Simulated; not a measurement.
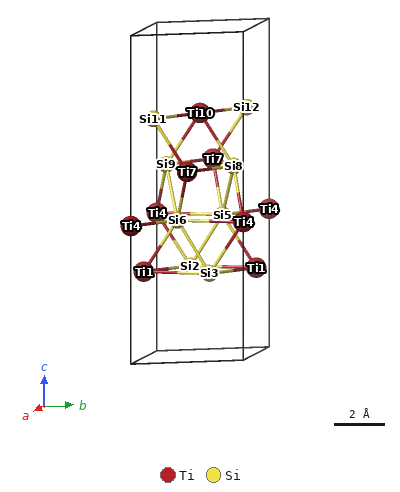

*The input geometry (ball-and-stick view of the cell of the calculation, with the vacuum cut short, seen slightly off an axis; atoms are numbered from 1 in the order of the input). An atom can appear more than once, as a periodic image.*

# Geometry relaxation, with input and output: TiSi$_{2}$ (part 1 of 3)

System: TiSi$_{2}$ (slab, 12 atoms in the cell).
Method: DFT r2SCAN, scalar-relativistic, plane waves, PAW, no spin polarisation.

The structure derives from an entry of the Crystallography Open Database. The input holds or restrains some coordinates. Forces given for the steps count only the free coordinates. It belongs to a series of runs on one base structure; here: clean slab, lower half held. Figures and captions count atoms from 1; the log counts them from 0 in places.

Input file:
```yaml
crystal:
  lattice:
    - [4.7597362629, 0.0, 0.0]
    - [-2.3588725782, 4.1341032222, 0.0]
    - [0.0, 0.0, 23.3871663438]
  atoms:
    - { symbol: Ti, position: [0.5, 0.0, 0.3634471947] }
    - { symbol: Si, position: [0.1626699717, 0.3373300283, 0.3634471947] }
    - { symbol: Si, position: [0.8373300283, 0.6626699717, 0.3634471947] }
    - { symbol: Ti, position: [0.0, 0.0, 0.4544823982] }
    - { symbol: Si, position: [0.3373300283, 0.6626699717, 0.4544823982] }
    - { symbol: Si, position: [0.6626699717, 0.3373300283, 0.4544823982] }
    - { symbol: Ti, position: [0.0, 0.5, 0.5455176018] }
    - { symbol: Si, position: [0.6626699717, 0.8373300283, 0.5455176018] }
    - { symbol: Si, position: [0.3373300283, 0.1626699717, 0.5455176018] }
    - { symbol: Ti, position: [0.5, 0.5, 0.6365528053] }
    - { symbol: Si, position: [0.8373300283, 0.1626699717, 0.6365528053] }
    - { symbol: Si, position: [0.1626699717, 0.8373300283, 0.6365528053] }
basis:
  ecutwfc: 500
kpoints:
  mp_grid: { grid: [7, 7, 1] }
hamiltonian:
  xc: r2scan
scf:
  occupations: { method: gaussian, width: 0.1 }
output:
  forces: true
  eigenvalues: true
  write_density: true
  write_potential: true
  elf: true
  volumetric_format: npy
relax:
  adjacent_minimum: "off"
  f_tol: 0.03
  max_steps: 70
  constraints: [{ sites: [0, 1, 2, 3, 4, 5] }]
efield:
  axis: 3
  dipole_correction: true
  ramp_width: 0.04
```

Run on 4 threads of Arm Neoverse V2, 24 GiB of memory available, shared host.

Command:
```bash
dft run input.yaml --threads 4 --pin off --max-ram 10240MiB --backend cpu --events-out ev --progress --plain --runs-dir out
```

What the program printed:
```
Engine: dft, aarch64-unknown-linux-gnu
Pseudopotentials: kind: paw
Pseudopotential: Ti, paw, valence charge 12, recommended cutoff 500 eV (meta_gga), Ti.paw
Pseudopotential: Si, paw, valence charge 4, recommended cutoff 500 eV (meta_gga), Si.paw
Functional definition: r2SCAN
  parameter k0 = 0.174
  parameter k1 = 0.065
  parameter a1 = 4.9479
  exchange = r2scan_x(k0 = k0, k1 = k1, a1 = a1)
  correlation = r2scan_c
Crystal: 12 atoms, lattice volume = 460.195 Å³
Basis set: ecut = 500 eV, 11623 PW (Γ), exchange–correlation on 144×144×720 points (64 copies of the dense FFT grid, shifted against one another)
Bands: 52, of which v1, the nominal top of the filled ones, is band 40 counted from 1 (39 counted from 0)
Symmetry: 2 space group operations
k-points: 25 of 49
Non-local potential: Ti, projectors of the file, l = 0: 3, l = 1: 2, l = 2: 3, l = 3: 1
Non-local potential: Si, projectors of the file, l = 0: 2, l = 1: 2, l = 2: 2
PAW form: soft (Blöchl's): semilocal exchange-correlation on the pseudo side does not see the compensation charge
PAW frozen core: Ti, regenerated for the run's functional (the file was generated under x = pbe(κ = 0.804, μ = 0.2195149727645171), c = pbe(β = 0.06672455060314922))
PAW frozen core: Si, regenerated for the run's functional (the file was generated under x = pbe(κ = 0.804, μ = 0.2195149727645171), c = pbe(β = 0.06672455060314922))
PAW one-centre angular grid: Ti, 590 points (default); XC on 160 Gauss nodes
PAW one-centre angular grid: Si, 302 points (default); XC on 160 Gauss nodes
Initial density: superposition of atomic densities (neutral atoms: chi_scale 0, normalization atom), corrected by the library's trained network
Initial wavefunctions: pseudopotential atomic-orbital guess
Functional: x = r2scan, c = r2scan; τ floored in thin density (d = 2e-4 eV/Å³)
SCF iter   1: F=—  HF=-15131.141808 eV  |F-HF|=—  |Δ(HF+E_count)|=         —  Δρ=8.37e-3  dr2=7.33e-1  dr2_τ=9.95e-2  ethr=1.77e-3  p=0.000 e·Å  D=2.28e-14 V/Å  ΔV_dip=-0.00 eV  dr2_dipole=7.95e-8  V_vac-E_F(+/−)=3.93/3.93 eV  ⟨swp⟩=9.9  Hψ=7035  notcnv=0
efield: sawtooth ramp at fractional position 0.9800 (placed from the atoms, in the widest stretch of the axis that holds none; the zero of the levels goes with the place), width 0.0400; the density the first Hamiltonian is built on has a dipole p = 0.000 e·Å; the dipole correction subtracts the counter field D = 2.28e-14 V/Å, which shifts the + side's vacuum level by -0.00 eV against the − side's; the planar-averaged density in the ramp window peaks in size at 3.2e-6 e/Å³
preconditioner: auto → LDOS  [metal: Δε(μ)=0.010 eV  Ē_g=6.134 eV  σ=0.100 eV  W_gap=0.06  n_scr=80 (ndim 8)  ℏωp=12.0 eV  f_vac=0.549  D(μ)=7.72/eV (n_scr^D=54)  β→1.0]
SCF iter   2: F=—  HF=-15131.322991 eV  |F-HF|=—  |Δ(HF+E_count)|=   1.81e-1  Δρ=3.79e-3  dr2=7.39e-2  dr2_τ=9.66e-3  ethr=9.16e-4  p=0.000 e·Å  D=1.03e-6 V/Å  ΔV_dip=-0.00 eV  dr2_dipole=1.95e-9  V_vac-E_F(+/−)=3.79/3.79 eV  ⟨swp⟩=3.9  Hψ=2749  notcnv=0  defer=107
SCF iter   3: F=—  HF=-15131.320602 eV  |F-HF|=—  |Δ(HF+E_count)|=   2.39e-3  Δρ=1.62e-3  dr2=2.41e-2  dr2_τ=6.80e-4  ethr=9.24e-5  p=-0.000 e·Å  D=-1.85e-6 V/Å  ΔV_dip=0.00 eV  dr2_dipole=6.91e-9  V_vac-E_F(+/−)=3.77/3.77 eV  ⟨swp⟩=2.4  Hψ=2560  notcnv=0  defer=107
SCF iter   4: F=—  HF=-15131.318609 eV  |F-HF|=—  |Δ(HF+E_count)|=   1.99e-3  Δρ=6.98e-4  dr2=3.64e-3  dr2_τ=2.55e-5  ethr=3.01e-5  p=-0.000 e·Å  D=-8.24e-7 V/Å  ΔV_dip=0.00 eV  dr2_dipole=7.77e-10  V_vac-E_F(+/−)=3.78/3.78 eV  ⟨swp⟩=2.4  Hψ=1897  notcnv=0  defer=107
SCF iter   5: F=—  HF=-15131.318590 eV  |F-HF|=—  |Δ(HF+E_count)|=   1.97e-5  Δρ=1.38e-4  dr2=2.63e-4  dr2_τ=8.03e-6  ethr=4.55e-6  p=-0.000 e·Å  D=-4.88e-7 V/Å  ΔV_dip=0.00 eV  dr2_dipole=1.20e-9  V_vac-E_F(+/−)=3.79/3.79 eV  ⟨swp⟩=2.8  Hψ=2362  notcnv=0  defer=107
SCF iter   6: F=—  HF=-15131.318607 eV  |F-HF|=—  |Δ(HF+E_count)|=   1.78e-5  Δρ=4.76e-5  dr2=2.85e-5  dr2_τ=1.18e-6  ethr=3.28e-7  p=-0.000 e·Å  D=-2.79e-7 V/Å  ΔV_dip=0.00 eV  dr2_dipole=1.22e-10  V_vac-E_F(+/−)=3.80/3.80 eV  ⟨swp⟩=2.2  Hψ=1912  notcnv=0  defer=107
SCF iter   7: F=-15131.318613 eV  HF=-15131.318614 eV  |F-HF|=1.75e-6  |Δ(HF+E_count)|=   7.15e-6  Δρ=1.74e-5  dr2=6.30e-6  dr2_τ=1.40e-7  ethr=2.81e-8  p=-0.000 e·Å  D=-1.20e-7 V/Å  ΔV_dip=0.00 eV  dr2_dipole=2.93e-14  V_vac-E_F(+/−)=3.80/3.80 eV  ⟨swp⟩=26.2  Hψ=15652  notcnv=0
SCF 1 converged in 7 iterations: F = -15131.318613 eV  dr2 = 6.30e-6
  greatest PAW one-centre occupation: 1.002 electrons in one spin orbital (limit 2), on the Ti atom at site 6 (counted from 0), in its partial waves of l = 1
relax step   1: F+E_penalty+E_count = -15131.31861269 eV  Δ(F+E_penalty+E_count) = +0.000e0 eV  max|allowed force component| = 1.789e-1 eV/Å  Δτ_max = 0.0000 Å  (7 SCF iters, dr2 threshold 2.25e-5 eV, accepted)
Initial density: handed on by an earlier stage of this run
Initial wavefunctions: those handed on with the density
iter 1 solved again at ethr=1.06e-4 eV; its pass at ethr=3.10e-3 eV (dr2=8.46e-2 eV) is discarded
SCF iter   1: F=—  HF=-15131.245919 eV  |F-HF|=—  |Δ(HF+E_count)|=         —  Δρ=2.04e-3  dr2=8.51e-2  dr2_τ=1.59e-1  ethr=1.06e-4  p=-0.000 e·Å  D=-1.84e-7 V/Å  ΔV_dip=0.00 eV  dr2_dipole=5.48e-4  V_vac-E_F(+/−)=3.79/3.79 eV  ⟨swp⟩=1.6  Hψ=3529  notcnv=0  defer=109
efield: sawtooth ramp at fractional position 0.9800 (handed on by an earlier solve), width 0.0400; the density the first Hamiltonian is built on has a dipole p = -0.000 e·Å; the dipole correction subtracts the counter field D = -1.84e-7 V/Å, which shifts the + side's vacuum level by +0.00 eV against the − side's; the planar-averaged density in the ramp window peaks in size at 7.2e-7 e/Å³
preconditioner: auto → LDOS  [metal: Δε(μ)=0.012 eV  Ē_g=6.008 eV  σ=0.100 eV  W_gap=0.07  n_scr=80 (ndim 8)  ℏωp=12.0 eV  f_vac=0.542  D(μ)=8.04/eV (n_scr^D=54)  β→1.0]
SCF iter   2: F=—  HF=-15131.334605 eV  |F-HF|=—  |Δ(HF+E_count)|=   8.87e-2  Δρ=1.20e-3  dr2=2.49e-2  dr2_τ=5.03e-4  ethr=1.06e-4  p=0.002 e·Å  D=7.15e-4 V/Å  ΔV_dip=-0.02 eV  dr2_dipole=5.59e-3  V_vac-E_F(+/−)=3.79/3.81 eV  ⟨swp⟩=2.2  Hψ=2380  notcnv=0  defer=109
SCF iter   3: F=—  HF=-15131.333800 eV  |F-HF|=—  |Δ(HF+E_count)|=   8.05e-4  Δρ=4.05e-4  dr2=3.30e-3  dr2_τ=3.75e-5  ethr=3.12e-5  p=0.003 e·Å  D=1.19e-3 V/Å  ΔV_dip=-0.03 eV  dr2_dipole=3.44e-4  V_vac-E_F(+/−)=3.78/3.81 eV  ⟨swp⟩=2.4  Hψ=1727  notcnv=0  defer=109
SCF iter   4: F=—  HF=-15131.333778 eV  |F-HF|=—  |Δ(HF+E_count)|=   2.16e-5  Δρ=1.73e-4  dr2=3.32e-4  dr2_τ=1.23e-5  ethr=4.13e-6  p=0.004 e·Å  D=1.49e-3 V/Å  ΔV_dip=-0.03 eV  dr2_dipole=1.24e-5  V_vac-E_F(+/−)=3.78/3.81 eV  ⟨swp⟩=2.3  Hψ=1963  notcnv=0  defer=109
SCF iter   5: F=—  HF=-15131.333789 eV  |F-HF|=—  |Δ(HF+E_count)|=   1.12e-5  Δρ=4.66e-5  dr2=1.45e-5  dr2_τ=4.08e-7  ethr=4.16e-7  p=0.004 e·Å  D=1.61e-3 V/Å  ΔV_dip=-0.04 eV  dr2_dipole=3.05e-6  V_vac-E_F(+/−)=3.77/3.81 eV  ⟨swp⟩=2.2  Hψ=1949  notcnv=0  defer=109
SCF iter   6: F=—  HF=-15131.333789 eV  |F-HF|=—  |Δ(HF+E_count)|=   2.52e-7  Δρ=1.59e-5  dr2=2.05e-6  dr2_τ=4.38e-8  ethr=2.50e-9  p=0.004 e·Å  D=1.72e-3 V/Å  ΔV_dip=-0.04 eV  dr2_dipole=2.17e-7  V_vac-E_F(+/−)=3.77/3.81 eV  ⟨swp⟩=25.2  Hψ=15574  notcnv=0
SCF iter   7: F=-15131.333789 eV  HF=-15131.333789 eV  |F-HF|=1.34e-7  |Δ(HF+E_count)|=   3.11e-7  Δρ=4.98e-6  dr2=2.92e-7  dr2_τ=6.07e-9  ethr=2.50e-9  p=0.005 e·Å  D=1.79e-3 V/Å  ΔV_dip=-0.04 eV  dr2_dipole=2.94e-8  V_vac-E_F(+/−)=3.77/3.81 eV  ⟨swp⟩=14.3  Hψ=12364  notcnv=0
SCF 2 converged in 7 iterations: F = -15131.333789 eV  dr2 = 2.92e-7
  Residual-converged pass: ⟨swp⟩=1.0  Hψ=1400  notcnv=0  max |occ|·‖R‖ = 7.1e-9 eV (tolerance 1.0e-8 eV)  dr2=2.92e-7  dr2_τ=6.07e-9  dr2_onsite=8.99e-9  max |Δocc| = 7.2e-11
  greatest PAW one-centre occupation: 1.002 electrons in one spin orbital (limit 2), on the Ti atom at site 3 (counted from 0), in its partial waves of l = 1
relax step   2: F+E_penalty+E_count = -15131.33378903 eV  Δ(F+E_penalty+E_count) = -1.518e-2 eV  max|allowed force component| = 9.443e-2 eV/Å  Δτ_max = 0.0460 Å  (7 SCF iters, dr2 threshold 2.00e-6 eV, accepted)
SCF iter   1: F=—  HF=-15131.334926 eV  |F-HF|=—  |Δ(HF+E_count)|=         —  Δρ=8.82e-4  dr2=1.00e-2  dr2_τ=6.10e-3  ethr=1.30e-4  p=0.005 e·Å  D=1.79e-3 V/Å  ΔV_dip=-0.04 eV  dr2_dipole=1.37e-6  V_vac-E_F(+/−)=3.77/3.81 eV  ⟨swp⟩=2.0  Hψ=2332  notcnv=0  defer=90
efield: sawtooth ramp at fractional position 0.9800 (handed on by an earlier solve), width 0.0400; the density the first Hamiltonian is built on has a dipole p = 0.005 e·Å; the dipole correction subtracts the counter field D = 1.79e-3 V/Å, which shifts the + side's vacuum level by -0.04 eV against the − side's; the planar-averaged density in the ramp window peaks in size at 7.3e-7 e/Å³
preconditioner: auto → LDOS  [metal: Δε(μ)=0.011 eV  Ē_g=6.011 eV  σ=0.100 eV  W_gap=0.06  n_scr=80 (ndim 8)  ℏωp=12.0 eV  f_vac=0.543  D(μ)=7.97/eV (n_scr^D=54)  β→1.0]
SCF iter   2: F=—  HF=-15131.337657 eV  |F-HF|=—  |Δ(HF+E_count)|=   2.73e-3  Δρ=4.46e-4  dr2=2.23e-3  dr2_τ=1.15e-4  ethr=1.25e-5  p=0.006 e·Å  D=2.47e-3 V/Å  ΔV_dip=-0.06 eV  dr2_dipole=3.10e-5  V_vac-E_F(+/−)=3.76/3.81 eV  ⟨swp⟩=2.0  Hψ=2251  notcnv=0  defer=87
SCF iter   3: F=—  HF=-15131.337402 eV  |F-HF|=—  |Δ(HF+E_count)|=   2.55e-4  Δρ=1.36e-4  dr2=2.95e-4  dr2_τ=3.39e-6  ethr=2.78e-6  p=0.006 e·Å  D=2.41e-3 V/Å  ΔV_dip=-0.06 eV  dr2_dipole=1.77e-6  V_vac-E_F(+/−)=3.76/3.82 eV  ⟨swp⟩=2.1  Hψ=1860  notcnv=0  defer=87
SCF iter   4: F=—  HF=-15131.337375 eV  |F-HF|=—  |Δ(HF+E_count)|=   2.74e-5  Δρ=4.73e-5  dr2=2.06e-5  dr2_τ=3.27e-7  ethr=3.69e-7  p=0.006 e·Å  D=2.53e-3 V/Å  ΔV_dip=-0.06 eV  dr2_dipole=4.58e-8  V_vac-E_F(+/−)=3.76/3.82 eV  ⟨swp⟩=3.2  Hψ=2386  notcnv=0  defer=87
SCF iter   5: F=—  HF=-15131.337454 eV  |F-HF|=—  |Δ(HF+E_count)|=   7.92e-5  Δρ=1.25e-5  dr2=1.28e-6  dr2_τ=1.57e-8  ethr=2.58e-8  p=0.007 e·Å  D=2.61e-3 V/Å  ΔV_dip=-0.06 eV  dr2_dipole=2.20e-7  V_vac-E_F(+/−)=3.75/3.82 eV  ⟨swp⟩=2.4  Hψ=1971  notcnv=0  defer=87
SCF iter   6: F=—  HF=-15131.337455 eV  |F-HF|=—  |Δ(HF+E_count)|=   4.54e-7  Δρ=4.63e-6  dr2=2.16e-7  dr2_τ=2.56e-9  ethr=1.60e-9  p=0.007 e·Å  D=2.65e-3 V/Å  ΔV_dip=-0.06 eV  dr2_dipole=4.69e-8  V_vac-E_F(+/−)=3.75/3.82 eV  ⟨swp⟩=2.1  Hψ=1878  notcnv=0  defer=87
SCF iter   7: F=-15131.337455 eV  HF=-15131.337455 eV  |F-HF|=2.73e-9  |Δ(HF+E_count)|=   1.39e-7  Δρ=1.39e-6  dr2=2.30e-8  dr2_τ=2.87e-10  ethr=1.25e-10  p=0.007 e·Å  D=2.70e-3 V/Å  ΔV_dip=-0.06 eV  dr2_dipole=2.94e-9  V_vac-E_F(+/−)=3.75/3.82 eV  ⟨swp⟩=21.8  Hψ=12104  notcnv=0
SCF 3 converged in 7 iterations: F = -15131.337455 eV  dr2 = 2.30e-8
relax step   3: F+E_penalty+E_count = -15131.33745481 eV  Δ(F+E_penalty+E_count) = -3.666e-3 eV  max|allowed force component| = 6.874e-2 eV/Å  Δτ_max = 0.0145 Å  (7 SCF iters, accepted)
SCF iter   1: F=—  HF=-15131.337882 eV  |F-HF|=—  |Δ(HF+E_count)|=         —  Δρ=1.20e-3  dr2=1.81e-2  dr2_τ=9.66e-3  ethr=2.54e-4  p=0.007 e·Å  D=2.70e-3 V/Å  ΔV_dip=-0.06 eV  dr2_dipole=3.27e-3  V_vac-E_F(+/−)=3.75/3.81 eV  ⟨swp⟩=2.0  Hψ=2338  notcnv=0  defer=101
efield: sawtooth ramp at fractional position 0.9800 (handed on by an earlier solve), width 0.0400; the density the first Hamiltonian is built on has a dipole p = 0.007 e·Å; the dipole correction subtracts the counter field D = 2.70e-3 V/Å, which shifts the + side's vacuum level by -0.06 eV against the − side's; the planar-averaged density in the ramp window peaks in size at 6.7e-7 e/Å³
preconditioner: auto → LDOS  [metal: Δε(μ)=0.014 eV  Ē_g=6.015 eV  σ=0.100 eV  W_gap=0.08  n_scr=80 (ndim 8)  ℏωp=12.0 eV  f_vac=0.543  D(μ)=7.83/eV (n_scr^D=54)  β→1.0]
SCF iter   2: F=—  HF=-15131.341580 eV  |F-HF|=—  |Δ(HF+E_count)|=   3.70e-3  Δρ=7.24e-4  dr2=4.90e-3  dr2_τ=1.95e-4  ethr=2.27e-5  p=0.012 e·Å  D=4.59e-3 V/Å  ΔV_dip=-0.11 eV  dr2_dipole=1.70e-5  V_vac-E_F(+/−)=3.71/3.82 eV  ⟨swp⟩=2.7  Hψ=2896  notcnv=0  defer=101
SCF iter   3: F=—  HF=-15131.340924 eV  |F-HF|=—  |Δ(HF+E_count)|=   6.56e-4  Δρ=1.72e-4  dr2=3.60e-4  dr2_τ=4.51e-6  ethr=6.13e-6  p=0.011 e·Å  D=4.31e-3 V/Å  ΔV_dip=-0.10 eV  dr2_dipole=1.65e-5  V_vac-E_F(+/−)=3.72/3.82 eV  ⟨swp⟩=2.3  Hψ=1943  notcnv=0  defer=101
SCF iter   4: F=—  HF=-15131.340976 eV  |F-HF|=—  |Δ(HF+E_count)|=   5.21e-5  Δρ=6.25e-5  dr2=3.62e-5  dr2_τ=6.89e-7  ethr=4.50e-7  p=0.012 e·Å  D=4.55e-3 V/Å  ΔV_dip=-0.11 eV  dr2_dipole=1.22e-6  V_vac-E_F(+/−)=3.71/3.82 eV  ⟨swp⟩=2.2  Hψ=1861  notcnv=0  defer=101
SCF iter   5: F=—  HF=-15131.340977 eV  |F-HF|=—  |Δ(HF+E_count)|=   1.23e-6  Δρ=2.09e-5  dr2=4.81e-6  dr2_τ=4.87e-8  ethr=4.52e-8  p=0.012 e·Å  D=4.68e-3 V/Å  ΔV_dip=-0.11 eV  dr2_dipole=1.74e-7  V_vac-E_F(+/−)=3.71/3.82 eV  ⟨swp⟩=2.8  Hψ=2478  notcnv=0  defer=101
SCF iter   6: F=-15131.340979 eV  HF=-15131.340979 eV  |F-HF|=1.06e-7  |Δ(HF+E_count)|=   1.58e-6  Δρ=7.10e-6  dr2=6.14e-7  dr2_τ=1.75e-8  ethr=1.64e-9  p=0.012 e·Å  D=4.77e-3 V/Å  ΔV_dip=-0.11 eV  dr2_dipole=3.68e-8  V_vac-E_F(+/−)=3.71/3.82 eV  ⟨swp⟩=23.6  Hψ=14443  notcnv=0
SCF 4 converged in 6 iterations: F = -15131.340979 eV  dr2 = 6.14e-7
  Residual-converged pass: ⟨swp⟩=1.0  Hψ=1400  notcnv=0  max |occ|·‖R‖ = 7.1e-9 eV (tolerance 1.0e-8 eV)  dr2=6.14e-7  dr2_τ=1.75e-8  dr2_onsite=7.20e-9  max |Δocc| = 1.2e-10
relax step   4: F+E_penalty+E_count = -15131.34097916 eV  Δ(F+E_penalty+E_count) = -3.524e-3 eV  max|allowed force component| = 4.400e-2 eV/Å  Δτ_max = 0.0265 Å  (6 SCF iters, dr2 threshold 1.32e-6 eV, accepted)
```
